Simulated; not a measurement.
# BSiH₂ (quartet): PBE, BLYP, r2SCAN, B97M-V, PBE0, B3LYP over vertical spin and charge gaps, def2-QZVPP

Aim: run BSiH₂ (quartet) with these functionals over vertical spin and charge gaps, and hold them against the top wave-function level at the same points.

Method: def2-QZVPP, all electrons in the functionals; program: unnamed code, Gaussian basis.

The runs, in order: PBE, BLYP, r2SCAN, B97M-V, PBE0, B3LYP, at charge 0, quartet; charge 0, doublet; charge 0, sextet; charge 1, triplet; charge 1, quintet.

## 1. What is computed

The geometry is a PBE0/def2-TZVP stationary point (not a proven minimum).

4 atoms, charge 0, spin multiplicity 4.

Atoms are counted from 1 here; the program's logs count them from 0.

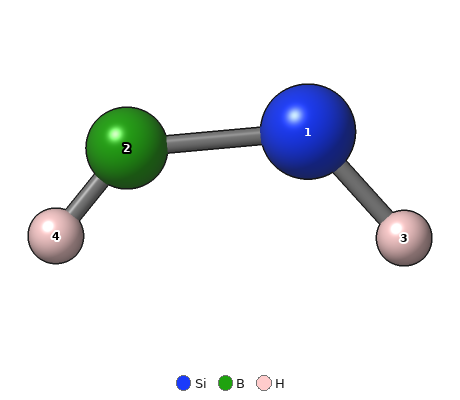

The structure; silicon blue, boron green, hydrogen pink; atoms are numbered from 1 in the order of the file.

No dispersion term is added; B97M-V holds VV10 nonlocal correlation. B3LYP takes the VWN-RPA correlation.

The geometry shown and the zero of energy belong to the point charge 0, quartet. The yardstick, UCCSD(T), and other wave-function levels (R restricted, U unrestricted, valence and pair active spaces) come from earlier runs.

## 2. PBE, charge 0, quartet

in.yaml reads:

```yaml
crystal:
  periodic: [false, false, false]
  atoms:
    - {symbol: Si, position_ang: [0.000000, -0.047060, 0.551810]}
    - {symbol: B, position_ang: [0.000000, -0.060513, -1.363344]}
    - {symbol: H, position_ang: [0.000000, 1.171072, 1.447364]}
    - {symbol: H, position_ang: [0.000000, 0.789266, -2.200146]}
basis:
  gaussian: {orbitals: "def2-QZVPP.json"}
magnetization: {spin_polarized: true, initial_magnetization: 3}
hamiltonian: {xc: {name: PBE}}
output: {orbitals: {seedname: orbitals}}
```

Launch:

```bash
dft run in.yaml --threads 2 --pin off --events-out ev --progress --plain --max-ram 15360MiB --backend cuda --devices 0, --max-vram 18GiB
```

The log of the run (excerpt; [...] marks lines left out):

```text
Functional definition: PBE
  name "PBE"
  cite "Perdew, Burke & Ernzerhof, Phys. Rev. Lett. 77, 3865 (1996) doi:10.1103/PhysRevLett.77.3865"
  parent pbe
[...]
678 factors; their error is unknown
[...]
mean field -8576.89139299 eV, -315.1949450667 hartree, gradient 1.3e-5 eV, S^2 3.754087; 0 other end points of the search recorded, 0 dependent functions left out
reference -8576.89144238 eV, -315.1949468818 hartree; 12, 9 occupied and 175, 178 virtual orbitals, 678 factors
Total energy: -8576.89144238 eV, -315.1949468818 hartree
```

Run time: 1.8 s. Hardware: 1 × H100 (card shared with other runs) with 2 threads of AMD EPYC 7R13, shared host; peak host memory 0.79 GiB.

From the report: ⟨S²⟩ of the determinant 3.754 (pure quartet: 3.75).

## 3. PBE, charge 0, doublet

in.yaml, as its differences from that of step 2:

```diff
@@ -9,3 +9,3 @@
   gaussian: {orbitals: "def2-QZVPP.json"}
-magnetization: {spin_polarized: true, initial_magnetization: 3}
+magnetization: {spin_polarized: true, initial_magnetization: 1}
 hamiltonian: {xc: {name: PBE}}
```

Same command.

The log of the run (excerpt; [...] marks lines left out):

```text
Functional definition: PBE
  name "PBE"
  cite "Perdew, Burke & Ernzerhof, Phys. Rev. Lett. 77, 3865 (1996) doi:10.1103/PhysRevLett.77.3865"
  parent pbe
[...]
678 factors; their error is unknown
[...]
mean field -8576.85209755 eV, -315.1935009857 hartree, gradient 1.9e-6 eV, S^2 1.477680; 13 other end points of the search recorded, 0 dependent functions left out
reference -8576.85214192 eV, -315.1935026164 hartree; 11, 10 occupied and 176, 177 virtual orbitals, 678 factors
Total energy: -8576.85214192 eV, -315.1935026164 hartree
```

Run time: 17 s. Hardware: 1 × H100 (card shared with other runs) with 2 threads of AMD EPYC 7R13, shared host; peak host memory 0.81 GiB.

From the report: ⟨S²⟩ of the determinant 1.478 (pure doublet: 0.75). The determinant is far from a pure spin state, so its energy mixes those of several spin states (harmless only where they are near-degenerate, as at dissociation).

From charge 0, quartet: +0.9 kcal/mol.

## 4. PBE, charge 0, sextet

in.yaml, as its differences from that of step 3:

```diff
@@ -9,3 +9,3 @@
   gaussian: {orbitals: "def2-QZVPP.json"}
-magnetization: {spin_polarized: true, initial_magnetization: 1}
+magnetization: {spin_polarized: true, initial_magnetization: 5}
 hamiltonian: {xc: {name: PBE}}
```

Launched as before.

The log of the run (excerpt; [...] marks lines left out):

```text
Functional definition: PBE
  name "PBE"
  cite "Perdew, Burke & Ernzerhof, Phys. Rev. Lett. 77, 3865 (1996) doi:10.1103/PhysRevLett.77.3865"
  parent pbe
[...]
678 factors; their error is unknown
[...]
mean field -8571.46102863 eV, -314.9953828574 hartree, gradient 1.7e-5 eV, S^2 8.752565; 0 other end points of the search recorded, 0 dependent functions left out
reference -8571.46107826 eV, -314.9953846810 hartree; 13, 8 occupied and 174, 179 virtual orbitals, 678 factors
Total energy: -8571.46107826 eV, -314.9953846810 hartree
```

It took 1.9 s on 1 × H100 (card shared with other runs) with 2 threads of AMD EPYC 7R13, shared host; peak host memory 0.79 GiB.

From the report: ⟨S²⟩ of the determinant 8.753 (pure sextet: 8.75).

From charge 0, quartet: +125.2 kcal/mol.

## 5. PBE, charge 1, triplet

in.yaml, as its differences from that of step 4:

```diff
@@ -9,3 +9,4 @@
   gaussian: {orbitals: "def2-QZVPP.json"}
-magnetization: {spin_polarized: true, initial_magnetization: 5}
+total_charge: 1
+magnetization: {spin_polarized: true, initial_magnetization: 2}
 hamiltonian: {xc: {name: PBE}}
```

Same command.

The log of the run (excerpt; [...] marks lines left out):

```text
Functional definition: PBE
  name "PBE"
  cite "Perdew, Burke & Ernzerhof, Phys. Rev. Lett. 77, 3865 (1996) doi:10.1103/PhysRevLett.77.3865"
  parent pbe
[...]
678 factors; their error is unknown
[...]
mean field -8568.79367686 eV, -314.8973594875 hartree, gradient 4.6e-5 eV, S^2 2.012938; 6 other end points of the search recorded, 0 dependent functions left out
reference -8568.79372522 eV, -314.8973612647 hartree; 11, 9 occupied and 176, 178 virtual orbitals, 678 factors
Total energy: -8568.79372522 eV, -314.8973612647 hartree
```

It took 5.5 s on 1 × H100 (card shared with other runs) with 2 threads of AMD EPYC 7R13, shared host; peak host memory 0.79 GiB.

From the report: ⟨S²⟩ of the determinant 2.013 (pure triplet: 2.00).

From charge 0, quartet: +186.7 kcal/mol.

## 6. PBE, charge 1, quintet

in.yaml, as its differences from that of step 5:

```diff
@@ -10,3 +10,3 @@
 total_charge: 1
-magnetization: {spin_polarized: true, initial_magnetization: 2}
+magnetization: {spin_polarized: true, initial_magnetization: 4}
 hamiltonian: {xc: {name: PBE}}
```

Launched as before.

The log of the run (excerpt; [...] marks lines left out):

```text
Functional definition: PBE
  name "PBE"
  cite "Perdew, Burke & Ernzerhof, Phys. Rev. Lett. 77, 3865 (1996) doi:10.1103/PhysRevLett.77.3865"
  parent pbe
[...]
678 factors; their error is unknown
[...]
mean field -8565.33661482 eV, -314.7703148008 hartree, gradient 1.4e-5 eV, S^2 6.002357; 0 other end points of the search recorded, 0 dependent functions left out
reference -8565.33666575 eV, -314.7703166725 hartree; 12, 8 occupied and 175, 179 virtual orbitals, 678 factors
Total energy: -8565.33666575 eV, -314.7703166725 hartree
```

Run time: 2.9 s. Hardware: 1 × H100 (card shared with other runs) with 2 threads of AMD EPYC 7R13, shared host; peak host memory 0.78 GiB.

From the report: ⟨S²⟩ of the determinant 6.002 (pure quintet: 6.00).

From charge 0, quartet: +266.5 kcal/mol.

## 7. BLYP, charge 0, quartet

in.yaml, as its differences from that of step 6:

```diff
@@ -9,5 +9,3 @@
   gaussian: {orbitals: "def2-QZVPP.json"}
-total_charge: 1
-magnetization: {spin_polarized: true, initial_magnetization: 4}
-hamiltonian: {xc: {name: PBE}}
-output: {orbitals: {seedname: orbitals}}
+magnetization: {spin_polarized: true, initial_magnetization: 3}
+hamiltonian: {xc: {name: BLYP}}
```

The command is unchanged.

The log of the run (excerpt; [...] marks lines left out):

```text
Functional definition: BLYP
  name "BLYP"
  cite "Becke, Phys. Rev. A 38, 3098 (1988) doi:10.1103/PhysRevA.38.3098"
  cite "Lee, Yang & Parr, Phys. Rev. B 37, 785 (1988) doi:10.1103/PhysRevB.37.785"
[...]
678 factors; their error is unknown
[...]
mean field -8581.76648259 eV, -315.3741013050 hartree, gradient 5.8e-5 eV, S^2 3.753132; 0 other end points of the search recorded, 0 dependent functions left out
reference -8581.76679286 eV, -315.3741127072 hartree; 12, 9 occupied and 175, 178 virtual orbitals, 678 factors
Total energy: -8581.76679286 eV, -315.3741127072 hartree
```

Wall time 1.6 s (1 × H100 (card shared with other runs) with 2 threads of AMD EPYC 7R13, shared host); peak host memory 0.78 GiB.

From the report: ⟨S²⟩ of the determinant 3.753 (pure quartet: 3.75).

## 8. BLYP, charge 0, doublet

in.yaml, as its differences from that of step 7:

```diff
@@ -9,3 +9,3 @@
   gaussian: {orbitals: "def2-QZVPP.json"}
-magnetization: {spin_polarized: true, initial_magnetization: 3}
+magnetization: {spin_polarized: true, initial_magnetization: 1}
 hamiltonian: {xc: {name: BLYP}}
```

Launched as before.

The log of the run (excerpt; [...] marks lines left out):

```text
Functional definition: BLYP
  name "BLYP"
  cite "Becke, Phys. Rev. A 38, 3098 (1988) doi:10.1103/PhysRevA.38.3098"
  cite "Lee, Yang & Parr, Phys. Rev. B 37, 785 (1988) doi:10.1103/PhysRevB.37.785"
[...]
678 factors; their error is unknown
[...]
mean field -8581.80721864 eV, -315.3755983270 hartree, gradient 2.4e-6 eV, S^2 1.414745; 13 other end points of the search recorded, 0 dependent functions left out
reference -8581.80751577 eV, -315.3756092466 hartree; 11, 10 occupied and 176, 177 virtual orbitals, 678 factors
Total energy: -8581.80751577 eV, -315.3756092466 hartree
```

It took 13 s on 1 × H100 (card shared with other runs) with 2 threads of AMD EPYC 7R13, shared host; peak host memory 0.81 GiB.

From the report: ⟨S²⟩ of the determinant 1.415 (pure doublet: 0.75). The determinant is far from a pure spin state, so its energy mixes those of several spin states (harmless only where they are near-degenerate, as at dissociation).

From charge 0, quartet: -0.9 kcal/mol.

## 9. BLYP, charge 0, sextet

in.yaml, as its differences from that of step 8:

```diff
@@ -9,3 +9,3 @@
   gaussian: {orbitals: "def2-QZVPP.json"}
-magnetization: {spin_polarized: true, initial_magnetization: 1}
+magnetization: {spin_polarized: true, initial_magnetization: 5}
 hamiltonian: {xc: {name: BLYP}}
```

Launched as before.

The log of the run (excerpt; [...] marks lines left out):

```text
Functional definition: BLYP
  name "BLYP"
  cite "Becke, Phys. Rev. A 38, 3098 (1988) doi:10.1103/PhysRevA.38.3098"
  cite "Lee, Yang & Parr, Phys. Rev. B 37, 785 (1988) doi:10.1103/PhysRevB.37.785"
[...]
678 factors; their error is unknown
[...]
mean field -8576.06600022 eV, -315.1646124417 hartree, gradient 5.7e-5 eV, S^2 8.752817; 0 other end points of the search recorded, 0 dependent functions left out
reference -8576.06629950 eV, -315.1646234401 hartree; 13, 8 occupied and 174, 179 virtual orbitals, 678 factors
Total energy: -8576.06629950 eV, -315.1646234401 hartree
```

Wall time 2 s (1 × H100 (card shared with other runs) with 2 threads of AMD EPYC 7R13, shared host); peak host memory 0.78 GiB.

From the report: ⟨S²⟩ of the determinant 8.753 (pure sextet: 8.75).

From charge 0, quartet: +131.5 kcal/mol.

## 10. BLYP, charge 1, triplet

in.yaml, as its differences from that of step 9:

```diff
@@ -9,3 +9,4 @@
   gaussian: {orbitals: "def2-QZVPP.json"}
-magnetization: {spin_polarized: true, initial_magnetization: 5}
+total_charge: 1
+magnetization: {spin_polarized: true, initial_magnetization: 2}
 hamiltonian: {xc: {name: BLYP}}
```

The command is unchanged.

The log of the run (excerpt; [...] marks lines left out):

```text
Functional definition: BLYP
  name "BLYP"
  cite "Becke, Phys. Rev. A 38, 3098 (1988) doi:10.1103/PhysRevA.38.3098"
  cite "Lee, Yang & Parr, Phys. Rev. B 37, 785 (1988) doi:10.1103/PhysRevB.37.785"
[...]
678 factors; their error is unknown
[...]
mean field -8573.88363242 eV, -315.0844119043 hartree, gradient 5.2e-5 eV, S^2 2.008927; 5 other end points of the search recorded, 0 dependent functions left out
reference -8573.88393282 eV, -315.0844229440 hartree; 11, 9 occupied and 176, 178 virtual orbitals, 678 factors
Total energy: -8573.88393282 eV, -315.0844229440 hartree
```

Wall time 6.5 s (1 × H100 (card shared with other runs) with 2 threads of AMD EPYC 7R13, shared host); peak host memory 0.78 GiB.

From the report: ⟨S²⟩ of the determinant 2.009 (pure triplet: 2.00).

From charge 0, quartet: +181.8 kcal/mol.

## 11. BLYP, charge 1, quintet

in.yaml, as its differences from that of step 10:

```diff
@@ -10,3 +10,3 @@
 total_charge: 1
-magnetization: {spin_polarized: true, initial_magnetization: 2}
+magnetization: {spin_polarized: true, initial_magnetization: 4}
 hamiltonian: {xc: {name: BLYP}}
```

The command is unchanged.

The log of the run (excerpt; [...] marks lines left out):

```text
Functional definition: BLYP
  name "BLYP"
  cite "Becke, Phys. Rev. A 38, 3098 (1988) doi:10.1103/PhysRevA.38.3098"
  cite "Lee, Yang & Parr, Phys. Rev. B 37, 785 (1988) doi:10.1103/PhysRevB.37.785"
[...]
678 factors; their error is unknown
[...]
mean field -8570.26078017 eV, -314.9512745398 hartree, gradient 1.4e-5 eV, S^2 6.002838; 0 other end points of the search recorded, 0 dependent functions left out
reference -8570.26108133 eV, -314.9512856072 hartree; 12, 8 occupied and 175, 179 virtual orbitals, 678 factors
Total energy: -8570.26108133 eV, -314.9512856072 hartree
```

Wall time 2.3 s (1 × H100 (card shared with other runs) with 2 threads of AMD EPYC 7R13, shared host); peak host memory 0.78 GiB.

From the report: ⟨S²⟩ of the determinant 6.003 (pure quintet: 6.00).

From charge 0, quartet: +265.3 kcal/mol.

## 12. r2SCAN, charge 0, quartet

in.yaml, as its differences from that of step 11:

```diff
@@ -9,4 +9,3 @@
   gaussian: {orbitals: "def2-QZVPP.json"}
-total_charge: 1
-magnetization: {spin_polarized: true, initial_magnetization: 4}
-hamiltonian: {xc: {name: BLYP}}
+magnetization: {spin_polarized: true, initial_magnetization: 3}
+hamiltonian: {xc: {name: r2SCAN}}
```

Same command.

The log of the run (excerpt; [...] marks lines left out):

```text
Functional definition: r2SCAN
  name "r2SCAN"
  cite "Furness, Kaplan, Ning, Perdew & Sun, J. Phys. Chem. Lett. 11, 8208 (2020) doi:10.1021/acs.jpclett.0c02405"
  cite "Furness, Kaplan, Ning, Perdew & Sun, J. Phys. Chem. Lett. 11, 9248 (2020) doi:10.1021/acs.jpclett.0c03077"
  parent r2scan
[...]
678 factors; their error is unknown
[...]
mean field -8581.05170137 eV, -315.3478335798 hartree, gradient 7.7e-5 eV, S^2 3.758570; 0 other end points of the search recorded, 0 dependent functions left out
reference -8581.05172164 eV, -315.3478343245 hartree; 12, 9 occupied and 175, 178 virtual orbitals, 678 factors
Total energy: -8581.05172164 eV, -315.3478343245 hartree
```

It took 2 s on 1 × H100 (card shared with other runs) with 2 threads of AMD EPYC 7R13, shared host; peak host memory 0.81 GiB.

From the report: ⟨S²⟩ of the determinant 3.759 (pure quartet: 3.75).

## 13. r2SCAN, charge 0, doublet

in.yaml, as its differences from that of step 12:

```diff
@@ -9,3 +9,3 @@
   gaussian: {orbitals: "def2-QZVPP.json"}
-magnetization: {spin_polarized: true, initial_magnetization: 3}
+magnetization: {spin_polarized: true, initial_magnetization: 1}
 hamiltonian: {xc: {name: r2SCAN}}
```

Same command.

The log of the run (excerpt; [...] marks lines left out):

```text
Functional definition: r2SCAN
  name "r2SCAN"
  cite "Furness, Kaplan, Ning, Perdew & Sun, J. Phys. Chem. Lett. 11, 8208 (2020) doi:10.1021/acs.jpclett.0c02405"
  cite "Furness, Kaplan, Ning, Perdew & Sun, J. Phys. Chem. Lett. 11, 9248 (2020) doi:10.1021/acs.jpclett.0c03077"
  parent r2scan
[...]
678 factors; their error is unknown
[...]
mean field -8580.99226928 eV, -315.3456494904 hartree, gradient 6.8e-6 eV, S^2 1.604024; 11 other end points of the search recorded, 0 dependent functions left out
reference -8580.99228941 eV, -315.3456502305 hartree; 11, 10 occupied and 176, 177 virtual orbitals, 678 factors
Total energy: -8580.99228941 eV, -315.3456502305 hartree
```

Wall time 12 s (1 × H100 (card shared with other runs) with 2 threads of AMD EPYC 7R13, shared host); peak host memory 0.82 GiB.

From the report: ⟨S²⟩ of the determinant 1.604 (pure doublet: 0.75). The determinant is far from a pure spin state, so its energy mixes those of several spin states (harmless only where they are near-degenerate, as at dissociation).

From charge 0, quartet: +1.4 kcal/mol.

(Continued in part 2 of 3.)
